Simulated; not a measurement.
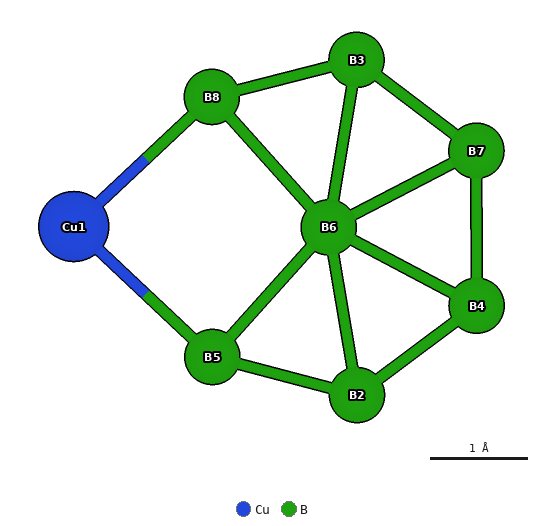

*The structure (ball-and-stick view, seen on its broad side; atoms are numbered from 1 in the order of the input). Sticks mark near contacts.*

# CuB7 (charge −1): single-point calculation

CuB7, charge −1, multiplicity 2, computed with UKS PBE0-D4/def2-TZVPD.

The geometry comes from this level: PBE-D4/def2-SVPD.

### Input
```yaml
crystal:
  periodic: [false, false, false]
  atoms:
    - {symbol: Cu, position_ang: [-2.099281, 1.301468, -0.107436]}
    - {symbol: B, position_ang: [-0.521362, -1.728111, 0.048477]}
    - {symbol: B, position_ang: [1.315018, 1.236017, 0.020484]}
    - {symbol: B, position_ang: [1.033784, -1.588542, 0.043989]}
    - {symbol: B, position_ang: [-1.593924, -0.605409, -0.001110]}
    - {symbol: B, position_ang: [0.150465, -0.092638, 0.012237]}
    - {symbol: B, position_ang: [1.882827, -0.218661, 0.028018]}
    - {symbol: B, position_ang: [-0.167537, 1.695896, -0.044649]}
basis:
  gaussian: {orbitals: def2-TZVPD, initial_orbitals: start.molden}
total_charge: -1
magnetization: {spin_polarized: true, initial_magnetization: 1}
hamiltonian: {xc: pbe0, dispersion: d4}
scf: {omitted_lower_state_checks: [starts]}
output: {orbitals: {seedname: orbitals}}
```

Run as:
```bash
dft run in.yaml --threads 4 --pin off --events-out ev --progress --plain --max-ram 4787MiB
```

### What the program printed
```
Functional definition: PBE0
  name "PBE0"
  cite "Adamo & Barone, J. Chem. Phys. 110, 6158 (1999) doi:10.1063/1.478522"
  cite "Perdew, Burke & Ernzerhof, Phys. Rev. Lett. 77, 3865 (1996) doi:10.1103/PhysRevLett.77.3865"
  parent pbe
  parameter a = 0.25
  parameter kappa = 0.804
  parameter beta = 0.06672455060314922
  exchange = (1 - a)*pbe_x(kappa = kappa, mu = beta*pi^2/3) + a*exact_x
  correlation = pbe_c(beta = beta)
these checks for a lower state are left out or cut short: starts
1703 factors; their error is unknown
mean field evaluation 1: about -49354.6019 eV, gradient 8.4e1 eV
mean field evaluation 2: about -49357.8407 eV, gradient 3.7e0 eV
mean field evaluation 4: about -49358.0171 eV, gradient 1.4e0 eV
mean field evaluation 8: about -49358.1670 eV, gradient 3.6e-2 eV
mean field evaluation 16: about -49358.1672 eV, gradient 4.0e-5 eV
mean field -49358.16716887 eV, -1813.8791872885 hartree, gradient 2.2e-5 eV, S^2 1.137548; 0 other end points of the search recorded, 0 dependent functions left out
reference -49358.16720378 eV, -1813.8791885716 hartree; 33, 32 occupied and 274, 275 virtual orbitals, 1703 factors
Total energy: -49358.47236477 eV, -1813.8904030313 hartree
Checks for a lower state left out: starts
```

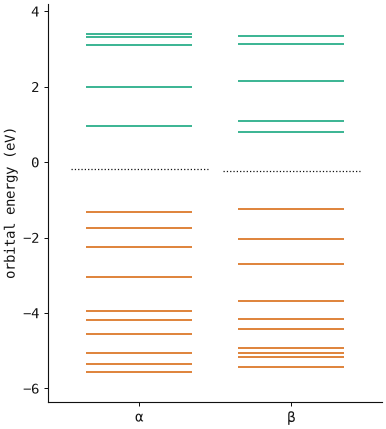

*Orbital energies near the frontier for α and β spins; the dotted line parts filled from empty levels, and levels within 0.02 eV of each other stand side by side.*

α: highest filled −1.33 eV, lowest empty 0.97 eV, 2.30 eV apart; β: highest filled −1.23 eV, lowest empty 0.79 eV, 2.02 eV apart.

### Key numbers

| quantity | value |
| --- | --- |
| outcome | converged |
| total energy | −49358.4724 eV |
| mean-field energy | −49358.1672 eV |
| dispersion energy | −0.3052 eV |
| ⟨S²⟩ | 1.138 |
| SCF solution under orbital rotations | stable |
| HOMO (either spin) | −1.23 eV |
| LUMO (either spin) | 0.79 eV |
| hardware | 4 threads of AMD EPYC, 23 GiB of memory available, shared host |
| wall time | 41 s (CPU time 2.6 min) |
| peak memory | 1.1 GiB |

### Notes

⟨S²⟩ is 1.14 against 0.75 for a pure state: the solution is spin-contaminated.
